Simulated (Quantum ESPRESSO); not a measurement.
# KClO3: valence-band photoemission, part 7 of 11

What would valence photoemission of KClO3 look like, and what sets its shape?

Quantum ESPRESSO 7.5; DFT, PBEsol, plane waves, ultrasoft GBRV pseudopotentials, scalar-relativistic (the session's first sound run).

So far. Step 5 (The base run: bands): The path shows a direct gap of 5.14 eV (valence top at T, conduction bottom at T). Step 6 (With LDA: self-consistent run): At this level the gap is 5.07 eV on the k-mesh of the self-consistent run, which can miss the band edges.

### Step 8. Projected DOS and spectra

Level of this step: DFT, LDA, plane waves, ultrasoft GBRV pseudopotentials, scalar-relativistic (Quantum ESPRESSO).

projwfc.x splits the states by atom and shell, which the spectra need, since each shell has its own cross section.

Input file projwfc.in:

```
&projwfc
  prefix = 'pes'
  outdir = './tmp'
  filpdos = 'pes'
  ngauss = 0
  degauss = 0.00735
  DeltaE = 0.05
  Emin = -23.6
  Emax = 18.4
/
```

Run with:

```sh
> OMP_NUM_THREADS=1 mpirun -n 4 projwfc.x -nk 4 -in projwfc.in > projwfc.out
```

What it wrote:

```text
[banner, memory and clock lines left out]
Program PROJWFC v.7.5 starts

          URL

     ./tmp/pes.save/

     IMPORTANT: XC functional enforced from input :
     Exchange-correlation= PZ
                           (   1   1   0   0   0   0   0)
     Any further DFT definition will be discarded
     Please, verify this is what you really want

     G-vector sticks info

     Check: negative core charge=   -0.000002

     negative rho (up, down):  7.412E-03 0.000E+00

     Gaussian broadening (read from input): ngauss,degauss=   0    0.007350

     Calling projwave ....

  Problem Sizes
  natomwfc =           24
  nbnd     =           31
  nkstot   =          116
  npwx     =         2591
  nkb      =           75

     Atomic states used for projection
     (read from pseudopotential files):

     state #   1: atom   1 (K  ), wfc  1 (l=0 m= 1)
     state #   2: atom   1 (K  ), wfc  2 (l=1 m= 1)
     state #   3: atom   1 (K  ), wfc  2 (l=1 m= 2)
     state #   4: atom   1 (K  ), wfc  2 (l=1 m= 3)
     state #   5: atom   1 (K  ), wfc  3 (l=0 m= 1)
     state #   6: atom   1 (K  ), wfc  4 (l=1 m= 1)
     state #   7: atom   1 (K  ), wfc  4 (l=1 m= 2)
     state #   8: atom   1 (K  ), wfc  4 (l=1 m= 3)
     state #   9: atom   2 (Cl ), wfc  1 (l=0 m= 1)
     state #  10: atom   2 (Cl ), wfc  2 (l=1 m= 1)
     state #  11: atom   2 (Cl ), wfc  2 (l=1 m= 2)
     state #  12: atom   2 (Cl ), wfc  2 (l=1 m= 3)
     state #  13: atom   3 (O  ), wfc  1 (l=0 m= 1)
     state #  14: atom   3 (O  ), wfc  2 (l=1 m= 1)
     state #  15: atom   3 (O  ), wfc  2 (l=1 m= 2)
     state #  16: atom   3 (O  ), wfc  2 (l=1 m= 3)
     state #  17: atom   4 (O  ), wfc  1 (l=0 m= 1)
     state #  18: atom   4 (O  ), wfc  2 (l=1 m= 1)
     state #  19: atom   4 (O  ), wfc  2 (l=1 m= 2)
     state #  20: atom   4 (O  ), wfc  2 (l=1 m= 3)
     state #  21: atom   5 (O  ), wfc  1 (l=0 m= 1)
     state #  22: atom   5 (O  ), wfc  2 (l=1 m= 1)
     state #  23: atom   5 (O  ), wfc  2 (l=1 m= 2)
     state #  24: atom   5 (O  ), wfc  2 (l=1 m= 3)

 k =   0.0000000000  0.0000000000  0.0000000000
==== e(   1) =   -25.46369 eV ====
     psi = 0.987*[#   1]+0.012*[#   5]
    |psi|^2 = 1.000
==== e(   2) =   -22.07135 eV ====
     psi = 0.420*[#   9]+0.109*[#  13]+0.109*[#  17]+0.109*[#  21]+0.083*[#   5]
          +0.040*[#  16]+0.030*[#  19]+0.030*[#  23]+0.026*[#  10]+0.010*[#  20]
          +0.010*[#  24]+0.005*[#  14]+0.005*[#  18]+0.005*[#  22]+0.003*[#   1]

    |psi|^2 = 0.994
==== e(   3) =   -16.84091 eV ====
     psi = 0.231*[#  13]+0.231*[#  17]+0.231*[#  21]+0.119*[#  11]+0.119*[#  12]
          +0.014*[#  16]+0.010*[#  19]+0.010*[#  23]+0.004*[#  20]+0.004*[#  24]
          +0.003*[#  14]+0.003*[#  18]+0.003*[#  22]
    |psi|^2 = 0.986
==== e(   4) =   -16.84091 eV ====
     psi = 0.231*[#  13]+0.231*[#  17]+0.231*[#  21]+0.119*[#  11]+0.119*[#  12]
          +0.014*[#  16]+0.010*[#  19]+0.010*[#  23]+0.004*[#  20]+0.004*[#  24]
          +0.003*[#  14]+0.003*[#  18]+0.003*[#  22]
    |psi|^2 = 0.986
==== e(   5) =    -9.15383 eV ====
     psi = 0.944*[#   2]+0.013*[#   6]+0.008*[#   9]+0.006*[#  13]+0.006*[#  17]
          +0.006*[#  21]+0.005*[#  16]+0.004*[#  19]+0.004*[#  23]+0.002*[#   5]
          +0.001*[#  20]+0.001*[#  24]
    |psi|^2 = 1.000
==== e(   6) =    -9.12233 eV ====
     psi = 0.490*[#   3]+0.490*[#   4]+0.006*[#   7]+0.006*[#   8]+0.002*[#  15]
          +0.002*[#  20]+0.002*[#  24]
    |psi|^2 = 1.000
==== e(   7) =    -9.12233 eV ====
     psi = 0.490*[#   3]+0.490*[#   4]+0.006*[#   7]+0.006*[#   8]+0.002*[#  15]
          +0.002*[#  20]+0.002*[#  24]
    |psi|^2 = 1.000
==== e(   8) =    -8.54547 eV ====
     psi = 0.268*[#   9]+0.144*[#  13]+0.144*[#  17]+0.144*[#  21]+0.066*[#  10]
          +0.041*[#   5]+0.036*[#  16]+0.035*[#   2]+0.027*[#  19]+0.027*[#  23]
          +0.015*[#  14]+0.015*[#  18]+0.015*[#  22]+0.009*[#  20]+0.009*[#  24]
          +0.001*[#   1]+0.001*[#   6]
    |psi|^2 = 0.998
==== e(   9) =    -5.09227 eV ====
     psi = 0.548*[#  10]+0.076*[#  16]+0.057*[#  19]+0.057*[#  23]+0.054*[#   5]
          +0.035*[#  14]+0.035*[#  18]+0.035*[#  22]+0.019*[#  20]+0.019*[#  24]
          +0.018*[#   9]+0.009*[#  13]+0.009*[#  17]+0.009*[#  21]+0.006*[#   2]
          +0.001*[#   1]
    |psi|^2 = 0.990
==== e(  10) =    -4.82411 eV ====
     psi = 0.120*[#  11]+0.120*[#  12]+0.101*[#  16]+0.084*[#  19]+0.084*[#  23]
          +0.078*[#  13]+0.078*[#  17]+0.078*[#  21]+0.052*[#  20]+0.052*[#  24]
          +0.036*[#  15]+0.035*[#  14]+0.035*[#  18]+0.035*[#  22]+0.001*[#   3]
          +0.001*[#   4]
    |psi|^2 = 0.990
==== e(  11) =    -4.82411 eV ====
     psi = 0.120*[#  11]+0.120*[#  12]+0.101*[#  16]+0.084*[#  19]+0.084*[#  23]
          +0.078*[#  13]+0.078*[#  17]+0.078*[#  21]+0.052*[#  20]+0.052*[#  24]
          +0.036*[#  15]+0.035*[#  14]+0.035*[#  18]+0.035*[#  22]+0.001*[#   3]
          +0.001*[#   4]
    |psi|^2 = 0.990
==== e(  12) =    -0.69569 eV ====
     psi = 0.209*[#  15]+0.158*[#  20]+0.158*[#  24]+0.102*[#  14]+0.102*[#  18]
          +0.102*[#  22]+0.056*[#  19]+0.056*[#  23]+0.006*[#  16]+0.001*[#   7]
          +0.001*[#   8]
    |psi|^2 = 0.955
==== e(  13) =    -0.69569 eV ====
     psi = 0.209*[#  15]+0.158*[#  20]+0.158*[#  24]+0.102*[#  14]+0.102*[#  18]
          +0.102*[#  22]+0.056*[#  19]+0.056*[#  23]+0.006*[#  16]+0.001*[#   7]
          +0.001*[#   8]
    |psi|^2 = 0.955
==== e(  14) =     0.34270 eV ====
     psi = 0.140*[#  14]+0.140*[#  18]+0.140*[#  22]+0.139*[#  16]+0.113*[#  19]
          +0.113*[#  23]+0.063*[#  20]+0.063*[#  24]+0.037*[#  15]+0.006*[#  11]
[...]
|psi|^2 = 0.970
==== e(  15) =     0.34270 eV ====
     psi = 0.140*[#  14]+0.140*[#  18]+0.140*[#  22]+0.139*[#  16]+0.113*[#  19]
[...]
|psi|^2 = 0.970
==== e(  16) =     1.07203 eV ====
     psi = 0.252*[#  14]+0.252*[#  18]+0.252*[#  22]+0.067*[#   5]+0.067*[#  10]
          +0.056*[#   9]+0.003*[#  13]+0.003*[#  17]+0.003*[#  21]
    |psi|^2 = 0.958
[...]
psi = 0.332*[#  15]+0.249*[#  20]+0.249*[#  24]+0.083*[#  19]+0.083*[#  23]

[...]
+0.002*[#  24]
[...]
+0.005*[#   8]
[...]
+0.005*[#   8]
[...]
+0.001*[#  17]+0.001*[#  21]
[...]
psi = 0.004*[#   7]+0.004*[#   8]
[...]
psi = 0.004*[#   7]+0.004*[#   8]
[...]
+0.001*[#  17]+0.001*[#  21]+0.001*[#  19]+0.001*[#  23]
[...]
+0.002*[#  18]+0.002*[#  22]
[...]
+0.002*[#  18]+0.002*[#  22]
[...]
+0.001*[#   8]+0.001*[#   3]+0.001*[#   4]
[...]
+0.001*[#   4]+0.001*[#   9]
[...]
+0.003*[#  20]+0.003*[#  24]+0.002*[#  15]
[...]
+0.003*[#  20]+0.003*[#  24]+0.002*[#   9]+0.002*[#  15]
[...]
+0.003*[#   6]+0.001*[#   7]+0.001*[#   8]
[...]
+0.004*[#   8]
[...]
+0.002*[#   8]+0.002*[#  13]+0.002*[#  17]+0.002*[#  21]
[...]
+0.001*[#  14]+0.001*[#  18]+0.001*[#  22]
[...]
psi = 0.013*[#   7]+0.013*[#   8]
[...]
+0.002*[#  23]+0.001*[#  11]+0.001*[#  12]
[...]
+0.001*[#  17]+0.001*[#  18]+0.001*[#  21]+0.001*[#  22]
[...]
+0.002*[#  18]+0.002*[#  22]+0.001*[#  20]+0.001*[#  24]
[...]
+0.001*[#  12]
[...]
+0.002*[#   5]+0.001*[#  20]+0.001*[#  24]
[...]
k =   0.0000000000 -0.1796114408  0.0994995440
[...]
+0.005*[#  18]+0.005*[#  22]+0.003*[#   1]
[...]
+0.001*[#   7]+0.001*[#   8]
[...]
+0.003*[#  14]+0.003*[#  18]+0.003*[#  22]
[...]
+0.001*[#  15]
[...]
+0.001*[#  20]+0.001*[#  24]
[...]
+0.001*[#   8]
[...]
+0.006*[#  15]+0.002*[#   3]+0.002*[#   4]
[...]
+0.035*[#  14]+0.035*[#  18]+0.035*[#  22]+0.034*[#  15]
[...]
+0.002*[#   8]+0.001*[#   3]+0.001*[#   4]
[...]
+0.001*[#  10]+0.001*[#  13]+0.001*[#  17]+0.001*[#  21]
[...]
+0.006*[#  12]+0.004*[#   7]+0.004*[#   8]
[...]
+0.016*[#   6]+0.004*[#   7]+0.004*[#   8]+0.004*[#  10]
[...]
+0.001*[#  18]+0.001*[#  22]
[...]
+0.001*[#  19]+0.001*[#  23]
[...]
k =   0.0000000000 -0.2694171612  0.1492493161
[...]
+0.002*[#   7]+0.002*[#   8]
[...]
+0.002*[#   8]+0.001*[#   9]
[...]
+0.007*[#  20]+0.007*[#  24]+0.003*[#   7]+0.003*[#   8]
[...]
+0.035*[#  14]+0.035*[#  18]+0.035*[#  22]+0.032*[#  15]
[...]
+0.002*[#  11]+0.002*[#  12]+0.001*[#  10]+0.001*[#   6]
[...]
+0.002*[#  10]+0.002*[#  13]+0.002*[#  17]+0.002*[#  21]
[...]
k =   0.0000000000 -0.3592228817  0.1989990881
[...]
+0.006*[#  24]+0.005*[#   5]+0.002*[#   7]+0.002*[#   8]
[...]
+0.036*[#  14]+0.036*[#  18]+0.036*[#  22]+0.031*[#  15]
[...]
k =   0.0000000000  0.4490286021 -0.2487488601
[...]
psi = 0.996*[#   1]+0.001*[#   5]
[...]
k =  -0.0777740353 -0.0449028602  0.0994995440
[...]
k =  -0.0777740353 -0.1347085806  0.1492493161
[...]
k =  -0.0777740353 -0.2245143010  0.1989990881
[...]
psi = 0.974*[#   1]+0.017*[#   6]+0.004*[#   7]+0.004*[#   8]
[...]
k =  -0.0777740353 -0.3143200214  0.2487488601
[...]
psi = 0.982*[#   1]+0.011*[#   6]+0.002*[#   7]+0.002*[#   8]
[...]
k =  -0.0777740353  0.4939314623 -0.1989990881
[...]
psi = 0.987*[#   1]+0.004*[#   6]+0.003*[#   7]+0.003*[#   8]
[...]
+0.097*[#  23]+0
[... cut ...]
02*[#  16]+0.002*[#   7]
[...]
+0.003*[#  14]+0.003*[#  18]+0.003*[#  22]+0.002*[#  15]
[...]
+0.004*[#   1]+0.002*[#  14]+0.002*[#  18]+0.002*[#  22]
[...]
+0.001*[#  14]+0.001*[#  18]+0.001*[#  22]
[...]
+0.002*[#  23]+0.002*[#  24]
[...]
+0.002*[#  15]+0.002*[#  10]
[...]
+0.004*[#  12]+0.001*[#  13]+0.001*[#  17]+0.001*[#  21]
[...]
k =   0.6221922822  0.3592228817 -0.3482484042
[...]
+0.001*[#   6]+0.001*[#   9]+0.001*[#  19]+0.001*[#  23]
[...]
+0.002*[#  19]+0.002*[#  23]+0.001*[#  16]
[...]
+0.001*[#   3]+0.001*[#   4]+0.001*[#   5]
[...]
+0.006*[#   8]+0.002*[#   3]+0.002*[#   4]
[...]
+0.011*[#  12]+0.005*[#   7]+0.005*[#   8]
[...]
+0.001*[#   1]
[...]
+0.001*[#  15]
[...]
+0.002*[#  21]+0.002*[#  24]
[...]
+0.002*[#  18]+0.002*[#  22]
[...]
+0.004*[#  20]+0.004*[#  24]+0.003*[#  15]+0.003*[#   9]
[...]
psi = 0.016*[#   7]+0.016*[#   8]
[...]
+0.002*[#  13]+0.002*[#  17]+0.002*[#  21]
[...]
+0.002*[#  22]
[...]
+0.001*[#  12]
[...]
+0.001*[#  11]+0.001*[#  12]+0.001*[#  15]
[...]
+0.004*[#  11]+0.004*[#  12]
[...]
k =   0.6221922822  0.2694171612 -0.2984986321
[...]
+0.004*[#   8]
[...]
+0.003*[#  22]
[...]
+0.003*[#  22]
[...]
+0.004*[#  20]+0.004*[#  24]+0.003*[#   7]+0.003*[#   8]
[...]
+0.002*[#  24]+0.001*[#   9]
[...]
+0.002*[#  24]+0.002*[#  19]+0.002*[#  23]+0.001*[#  16]
[...]
|psi|^2 = 0.999
==== e(   9) =    -4.82349 eV ====
     psi = 0.354*[#  10]+0.089*[#  16]+0.068*[#  19]+0.068*[#  23]+0.048*[#  14]
[...]
+0.003*[#   4]+0.002*[#   9]
    |psi|^2 = 0.986
==== e(  10) =    -4.47739 eV ====
     psi = 0.106*[#  16]+0.091*[#  10]+0.089*[#  11]+0.089*[#  12]+0.087*[#  19]
[...]
|psi|^2 = 0.989
==== e(  11) =    -4.37619 eV ====
     psi = 0.116*[#  16]+0.106*[#  11]+0.106*[#  12]+0.096*[#  19]+0.096*[#  23]
[...]
+0.004*[#   8]+0.002*[#  10]+0.002*[#   3]+0.002*[#   4]
    |psi|^2 = 0.987
==== e(  12) =    -1.07859 eV ====
     psi = 0.206*[#  15]+0.158*[#  20]+0.158*[#  24]+0.081*[#  14]+0.081*[#  18]
          +0.081*[#  22]+0.062*[#  19]+0.062*[#  23]+0.019*[#   5]+0.015*[#  16]
          +0.012*[#   7]+0.012*[#   8]+0.005*[#   6]+0.003*[#   3]+0.003*[#   4]

    |psi|^2 = 0.961
==== e(  13) =    -0.95682 eV ====
     psi = 0.209*[#  15]+0.161*[#  20]+0.161*[#  24]+0.078*[#  14]+0.078*[#  18]
          +0.078*[#  22]+0.064*[#  19]+0.064*[#  23]+0.018*[#   7]+0.018*[#   8]
          +0.016*[#  16]+0.004*[#   3]+0.004*[#   4]+0.001*[#  11]+0.001*[#  12]

    |psi|^2 = 0.958
==== e(  14) =     0.46248 eV ====
     psi = 0.163*[#  14]+0.163*[#  18]+0.163*[#  22]+0.112*[#  16]+0.091*[#  19]
          +0.091*[#  23]+0.047*[#  20]+0.047*[#  24]+0.026*[#  15]+0.020*[#   6]
          +0.011*[#  11]+0.011*[#  12]+0.005*[#   5]+0.005*[#  10]+0.004*[#   2]
          +0.004*[#   7]+0.004*[#   8]+0.002*[#   9]+0.001*[#  13]+0.001*[#  17]
          +0.001*[#  21]
    |psi|^2 = 0.974
==== e(  15) =     0.59405 eV ====
     psi = 0.169*[#  14]+0.169*[#  18]+0.169*[#  22]+0.116*[#  16]+0.094*[#  19]
          +0.094*[#  23]+0.049*[#  20]+0.049*[#  24]+0.027*[#  15]+0.011*[#  11]
          +0.011*[#  12]+0.006*[#   7]+0.006*[#   8]
    |psi|^2 = 0.972
==== e(  16) =     1.40866 eV ====
     psi = 0.325*[#  15]+0.244*[#  20]+0.244*[#  24]+0.082*[#  19]+0.082*[#  23]
          +0.004*[#  14]+0.004*[#  18]+0.004*[#  22]+0.001*[#
```

Elapsed: 2 s, on 4 MPI ranks of Arm Neoverse V1, shared host.

This step gave:

- gap from the DOS mesh: 5.071 eV
- share of occupied states in no projected shell: 0.0142 of the occupied states in the window

This run's widths, added to any smearing of the DOS itself: Gaussian 0.1 eV, Lorentzian 0.05 eV plus 0.03 an eV of depth. Intensity against binding energy, zero at the valence-band maximum; values in % of the maximum within 13 eV:

```csv
binding energy (eV),21.2 eV,40.8 eV,100 eV,1486.7 eV,5950 eV
0,13.1,11.9,13.1,3.30,4.88
2,5.85,5.86,5.94,0.663,0.436
4,1.18,1.12,1.33,0.388,0.394
6,19.2,15.1,21.5,9.38,10.2
8,1.25,1.07,1.89,1.28,1.43
10,-,3.16,9.73,11.6,15.9
12,-,1.05,4.16,5.10,5.44
14,-,0.223,0.723,0.807,0.942
16,-,0.249,0.773,0.797,1.02
18,-,2.23,7.21,7.16,9.30
20,-,0.757,2.39,2.42,3.26
22,-,0.371,0.968,1.19,2.13
24,-,5.01,11.7,16.3,33.6
```

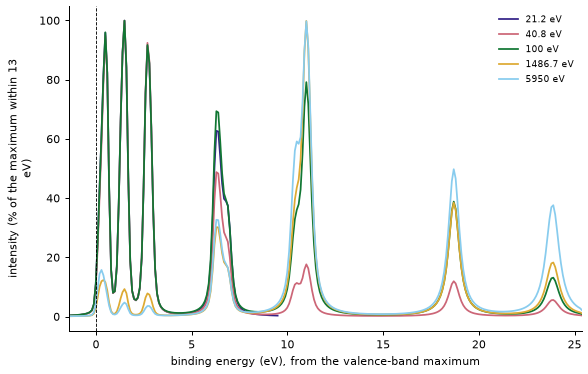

Intensity, plotted against binding energy.

Maxima picked by a test of local sharpness, so broad peaks and shoulders can be missing; peaks within 0.45 eV of a curve's cut are left out. Valence peaks, by row:

```csv
photon energy (eV),binding energy (eV),height (% of the maximum within 13 eV),main shell,its share (%)
21.2,6.311,64.22,O 2p,66.87
21.2,2.711,92.41,O 2p,99.6
21.2,1.511,100,O 2p,98.31
21.2,0.5107,97.04,O 2p,97.35
40.8,23.86,5.649,O 2p,53.22
40.8,18.71,11.95,O 2s,66.49
40.8,11.01,17.69,K 3p,75.56
40.8,10.46,11.35,O 2p,39.18
40.8,6.311,49.86,O 2p,87.38
40.8,2.711,93.45,O 2p,99.86
40.8,1.511,100,O 2p,99.69
40.8,0.5107,96.31,O 2p,99.46
100,23.86,13.24,O 2s,45.67
100,18.71,38.91,O 2s,75.6
100,11.01,79.31,K 3p,89.05
100,6.311,70.95,O 2p,60.67
100,2.711,92.75,O 2p,99.41
100,1.511,100,O 2p,98.49
100,0.5107,97.2,O 2p,97.37
1487,23.86,18.41,Cl 3s,60.24
1487,18.71,38.53,O 2s,84.84
1487,11.01,100,K 3p,91.19
1487,6.311,30.9,O 2s,52.31
1487,2.711,7.916,O 2p,91.76
1487,1.511,9.3,O 2p,83.44
1487,0.3607,12.33,O 2p,45.83
5950,23.86,37.94,Cl 3s,74.45
5950,18.71,49.88,O 2s,90.35
5950,11.01,100,K 3p,84.19
5950,10.51,59.15,Cl 3s,36.1
5950,6.311,33.45,O 2s,66.63
5950,1.511,4.777,O 2p,59.91
5950,0.2607,15.88,Cl 3s,74.7
```

Spectra as before, but with a recipe of its own (widths, and in some runs the light), which changes peak heights and what is resolved: Gaussian 0.1 eV, Lorentzian 0.05 eV plus 0.03 times the binding energy, unpolarised light, analyser at 45°, Fermi edge at 20 K; some photon energies differ too.

The two runs compared:

```csv
quantity,this run,base run,difference
gap from the DOS mesh (eV),5.071,5.141,-0.0700
```

One result that differs is the gap from the DOS mesh, 5.07 eV against 5.14 eV.

[end of part 7 of 11]

[Logs are printed without paths, hosts, clocks, repeated set-up lines and the standing remarks that a program may print on its own settings, such as how far it seeks lower states.]

[Hosts, paths, dates, database ids (printed as entryN), source tags and the programs' standing remarks are cut or masked in the printed files.]

[Maps of the electrostatic potential energy from the unnamed code leave out the sawtooth potential of an applied field or a dipole correction, so their vacuum need not be flat; work functions include it.]

[Peak lists hold at most the 14 tallest peaks of each spectrum; further lines can be left out.]
